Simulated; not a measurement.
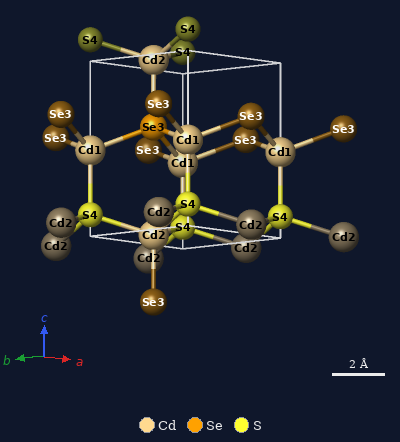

**Figure 1.** The input geometry (ball-and-stick view of the cell of the calculation, seen at an oblique angle; neighbours outside the cell are drawn fainter; atoms are numbered from 1 in the order of the input). Near neighbours in the crystal (not all of them lie inside the picture): Cd has 1 S at 2.58 Å and 3 Se at 2.64 to 2.70 Å; Cd has 3 S at 2.60 Å and 1 Se at 2.67 Å; Se has 4 Cd at 2.64 to 2.70 Å; S has 4 Cd at 2.58 to 2.60 Å.

**Single-point calculation of Cd₂SeS**

The run: single-point calculation of Cd₂SeS (P1, 4 atoms in the cell). Method and program: DFT PBEsol, scalar-relativistic, plane waves, PAW, no spin polarisation.

The structure derives from a Materials Project entry. Figures and captions count atoms from 1; the log counts them from 0 in places.

Output:
```
Engine: dft, aarch64-unknown-linux-gnu
Pseudopotentials: kind: paw
Pseudopotential: Cd, paw, valence charge 20, recommended cutoff 420 eV (normal), Cd.paw
Pseudopotential: Se, paw, valence charge 16, recommended cutoff 420 eV (normal), Se.paw
Pseudopotential: S, paw, valence charge 6, recommended cutoff 420 eV (normal), S.paw
Functional definition: PBEsol
  exchange = pbesol_x
  correlation = pbesol_c
Crystal: 4 atoms, lattice volume = 112.093 Å³
Basis set: ecut = 420 eV, 2189 PW (Γ), exchange–correlation on 60×60×96 points (8 copies of the dense FFT grid, shifted against one another)
Bands: 38, of which v1, the nominal top of the filled ones, is band 31 counted from 1 (30 counted from 0)
Symmetry: 1 space group operations
Space group: P1 (ITA 1), of the structure as read, at distance tolerance 4.8e-5 Å
k-points: 163 of 324 (time reversal used)
Non-local potential: Cd, projectors of the file, l = 0: 3, l = 1: 2, l = 2: 2, l = 3: 1
Non-local potential: Se, projectors of the file, l = 0: 2, l = 1: 2, l = 2: 3, l = 3: 1
Non-local potential: S, projectors of the file, l = 0: 2, l = 1: 2, l = 2: 2
PAW form: soft (Blöchl's): semilocal exchange-correlation on the pseudo side does not see the compensation charge
PAW frozen core: Cd, regenerated for the run's functional, and the local potential with it (the file was generated under x = pbe(κ = 0.804, μ = 0.2195149727645171), c = pbe(β = 0.06672455060314922))
PAW frozen core: Se, regenerated for the run's functional, and the local potential with it (the file was generated under x = pbe(κ = 0.804, μ = 0.2195149727645171), c = pbe(β = 0.06672455060314922))
PAW frozen core: S, regenerated for the run's functional, and the local potential with it (the file was generated under x = pbe(κ = 0.804, μ = 0.2195149727645171), c = pbe(β = 0.06672455060314922))
PAW one-centre angular grid: Cd, 590 points (default); XC on 64 Gauss nodes
PAW one-centre angular grid: Se, 590 points (default); XC on 64 Gauss nodes
PAW one-centre angular grid: S, 110 points (default); XC on 64 Gauss nodes
Initial density: superposition of atomic densities (neutral atoms: chi_scale 0, normalization atom), corrected by the library's trained network
Initial wavefunctions: pseudopotential atomic-orbital guess
Functional: x = pbesol(κ = 0.804, μ = 0.12345679012345678), c = pbesol(β = 0.046)
SCF iter   1: F=—  HF=-22679.542930 eV  |F-HF|=—  |Δ(HF+E_count)|=         —  Δρ=4.76e-3  dr2=3.44e-2  ethr=1.77e-3  ⟨swp⟩=6.6  Hψ=23894  notcnv=0  defer=38
preconditioner: auto → Resta (q_TF=auto, 2.472 Å⁻¹)  ε∞=4.3  [insulator: Δε(μ)=0.492 eV  Ē_g=11.535 eV  σ=0.050 eV  W_gap=1.00  n_scr=34 (ndim 8)  ℏωp=21.0 eV  f_vac=0.184  D(μ)=0.00/eV (n_scr^D=0)  ε∞_Penn≈4.3]
SCF iter   2: F=—  HF=-22679.534139 eV  |F-HF|=—  |Δ(HF+E_count)|=   8.79e-3  Δρ=1.77e-3  dr2=5.61e-3  ethr=5.55e-5  ⟨swp⟩=3.0  Hψ=11831  notcnv=0  defer=255
SCF iter   3: F=—  HF=-22679.532909 eV  |F-HF|=—  |Δ(HF+E_count)|=   1.23e-3  Δρ=4.98e-4  dr2=3.89e-4  ethr=9.06e-6  ⟨swp⟩=2.0  Hψ=8594  notcnv=0  defer=104
automatic band count: iteration 3 solves 37 bands in place of 38: the levels show a gap, and the empty bands left out lie too high to hold charge; the band table lists the bands solved (type scf.n_extra_bands for more)
SCF iter   4: F=—  HF=-22679.533008 eV  |F-HF|=—  |Δ(HF+E_count)|=   9.88e-5  Δρ=1.96e-4  dr2=6.58e-5  ethr=6.27e-7  ⟨swp⟩=2.0  Hψ=8768  notcnv=0  defer=104
SCF iter   5: F=—  HF=-22679.533071 eV  |F-HF|=—  |Δ(HF+E_count)|=   6.34e-5  Δρ=6.69e-5  dr2=9.04e-6  ethr=1.06e-7  ⟨swp⟩=2.0  Hψ=9583  notcnv=0  defer=104
SCF iter   6: F=—  HF=-22679.533086 eV  |F-HF|=—  |Δ(HF+E_count)|=   1.42e-5  Δρ=2.88e-5  dr2=1.16e-6  ethr=1.46e-8  ⟨swp⟩=2.0  Hψ=9583  notcnv=0  defer=104
SCF iter   7: F=—  HF=-22679.533087 eV  |F-HF|=—  |Δ(HF+E_count)|=   1.59e-6  Δρ=1.23e-5  dr2=1.73e-7  ethr=1.87e-9  ⟨swp⟩=2.0  Hψ=10070  notcnv=0  defer=104
SCF iter   8: F=-22679.533087 eV  HF=-22679.533087 eV  |F-HF|=3.63e-8  |Δ(HF+E_count)|=   3.08e-7  Δρ=2.99e-6  dr2=1.38e-8  ethr=1.61e-10  ⟨swp⟩=7.2  Hψ=24630  notcnv=0
SCF 1 converged in 8 iterations: F = -22679.533087 eV  dr2 = 1.38e-8
  greatest PAW one-centre occupation: 1.000 electrons in one spin orbital (limit 2), on the Cd atom at site 0 (counted from 0), in its partial waves of l = 0
```

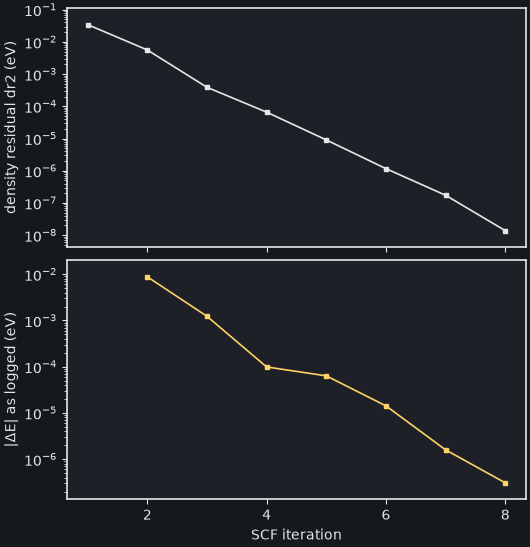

**Figure 2.** Convergence of the self-consistent field: density residual dr2 and size of the energy change against the SCF iteration. The residual falls at every step.

```
SCF converged after 8 iterations
Free energy (F): -22679.533087 eV
Harris-Foulkes:  -22679.533087 eV  (|F-HF|=3.63e-8)
Internal energy: -22679.533087 eV  (E = F + TS)
E sigma→0 (E₀):  -22679.533087 eV
Fermi energy:    6.684614 eV
--- Per-component energies (eV) ---
  E_band       = -1444.536176
  E_kinetic    = 1232.011903
  E_local      = -10815.399047  (includes V_loc(G=0)·N_el)
  E_nonlocal   = -490.357031
  E_hartree    = 5060.795005
  E_xc         = -548.196785
  E_vxc        = -624.654046  (∫ρ·V_xc dr)
  E_paw        = -10480.540781  (= ΣΔE_a)
  E_vpaw       = -867.731086  (= ΣTr[D̂ρ^β])
  E_aug_tail   = -0.000590  (compensation charges beyond the density's cutoff)
  E_ewald      = -6639.600081
  E_core_change = 1.754319  (= ΣΔE_core)
  E_smearing   = -0.000000  (= −TS)
  E_closure    = 0.000000  (closes the sum)
  Σ components = -22679.533087   (vs F -22679.533087, Δ=0.00e0)
--- Forces (eV/Å), atoms counted from 1 ---
  atom   1  Cd     0.06795920     0.15147173    -0.00337429
  atom   2  Cd     0.00203407     0.00505989     0.09548057
  atom   3  Se    -0.07644188    -0.17256103    -0.15262572
  atom   4  S      0.00644808     0.01602808     0.06049468
  max |Σ_I F_I| component: 2.48e-5 eV/Å
--- Stress (GPa, compression-positive) ---
       -2.753700       0.119284      -0.081221
        0.119284      -3.335867      -0.176587
       -0.081221      -0.176587      -2.772602
  P = ⅓ Tr σ = -2.9541 GPa (-29.541 kbar)
--- Band table (eV; the first three rows and the last of 163) ---
  k-point 0: bands = ["-95.0053", "-94.9166", "-56.1147", "-56.1011", "-56.1005", "-56.0214", "-56.0202", "-56.0063", "-40.1445", "-40.1421", "-40.1358", "-40.1285", "-40.1278", "-5.8895", "-5.4984", "-1.3437", "-1.3400", "-1.3338", "-1.2275", "-1.2023", "-1.0210", "-1.0207", "-0.9166", "-0.9139", "-0.6753", "2.1581", "5.4985", "5.5265", "6.2205", "6.3795", "6.4156", "6.9537", "8.6687", "12.3667", "12.3737", "12.6612", "13.3955"]
  k-point 1: bands = ["-95.0053", "-94.9166", "-56.1147", "-56.1011", "-56.1005", "-56.0214", "-56.0202", "-56.0063", "-40.1444", "-40.1421", "-40.1358", "-40.1285", "-40.1278", "-5.8396", "-5.5466", "-1.3400", "-1.3377", "-1.2948", "-1.2359", "-1.2099", "-1.0128", "-1.0121", "-0.9203", "-0.9179", "-0.8594", "2.6584", "5.1359", "5.5725", "5.5904", "6.2899", "6.3397", "7.9271", "8.7521", "12.1591", "12.4393", "12.4515", "13.0739"]
  k-point 2: bands = ["-95.0053", "-94.9166", "-56.1147", "-56.1011", "-56.1005", "-56.0213", "-56.0202", "-56.0063", "-40.1445", "-40.1421", "-40.1358", "-40.1285", "-40.1278", "-5.7596", "-5.6249", "-1.3357", "-1.3351", "-1.2467", "-1.2226", "-1.1708", "-1.1016", "-1.0041", "-1.0023", "-0.9245", "-0.9221", "3.7339", "3.8545", "5.6703", "5.6708", "6.1762", "6.2480", "8.5434", "8.8509", "11.8614", "12.3782", "12.6565", "12.6606"]
  k-point 162: bands = ["-95.0053", "-94.9166", "-56.1147", "-56.1013", "-56.1005", "-56.0214", "-56.0203", "-56.0062", "-40.1444", "-40.1421", "-40.1358", "-40.1284", "-40.1278", "-5.5545", "-5.4010", "-1.2443", "-1.2307", "-1.1697", "-1.0961", "-1.0515", "-1.0077", "-0.9842", "-0.9095", "-0.7978", "-0.5858", "2.4528", "2.9260", "4.2051", "4.5615", "5.3717", "5.3973", "9.4888", "10.1890", "11.3042", "11.9098", "12.7326", "13.4027"]
--- Bader charges: 4 sites ---
  site symbol  charge [e]  shift [e]
     0     Cd      0.7220     0.0025
     1     Cd      0.8060     0.0026
     2     Se     -0.7018     0.0023
     3      S     -0.8262     0.0028
  estimated error of the sums over rays = 3.3e-4 e
```

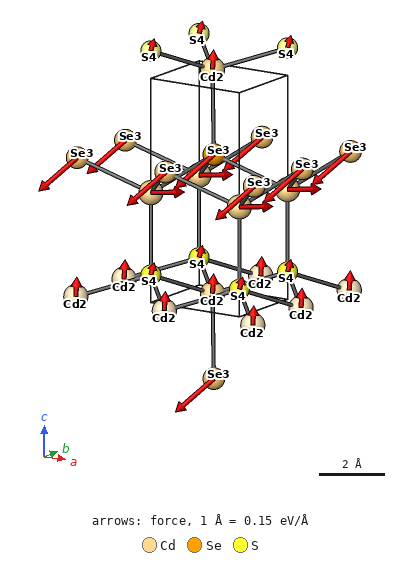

**Figure 3.** Forces on the atoms as red arrows (ball-and-stick view of the cell of the calculation, seen slightly off an axis; neighbours outside the cell are drawn fainter; atoms are numbered from 1 in the order of the input). The largest act on Se3 (0.24 eV/Å); Cd1 (0.17 eV/Å); Cd2 (0.10 eV/Å). The geometry is not a stationary point of this energy.

The run was set up as follows.

Input:
```yaml
crystal:
  lattice:
    - [4.2976524075, 0.0, 0.0]
    - [-2.1488262038, 3.7218761616, 0.0]
    - [0.0, 0.0, 7.0078730001]
  atoms:
    - { symbol: Cd, position: [0.0, 0.0, 0.490227] }
    - { symbol: Cd, position: [0.33333333, 0.66666667, 0.009644] }
    - { symbol: Se, position: [0.3422997482, 0.6775163766, 0.6293494576] }
    - { symbol: S, position: [0.0, 0.0, 0.122382] }
basis:
  ecutwfc: 420
  fft_grid_basis: typed
kpoints:
  mp_grid: { grid: [9, 9, 4] }
hamiltonian:
  xc: pbesol
  pseudopotentials: { kind: paw }
scf:
  occupations: { method: gaussian, width: 0.05 }
output:
  forces: true
  stress: true
  eigenvalues: true
  bader: true
  write_density: true
  volumetric_format: npy
```

Run as:
```bash
dft run input.yaml --threads 1 --pin off --max-ram 2560MiB --backend cpu --events-out ev --progress --plain --runs-dir out
```

Results in brief:

- outcome: converged
- space group (tolerance 0.01 Å): P1 (1)
- electrons treated: 62
- free energy: −22679.5331 eV
- Fermi energy: 6.685 eV
- gap on the k-point mesh: 0.54 eV
- pressure: −2.95 GPa
- largest force (length of the vector): 0.243 eV/Å
- hardware: 1 thread of Arm Neoverse N1, 98 GiB of memory available, shared host
- wall time: 2.8 min
- peak memory: 0.68 GiB
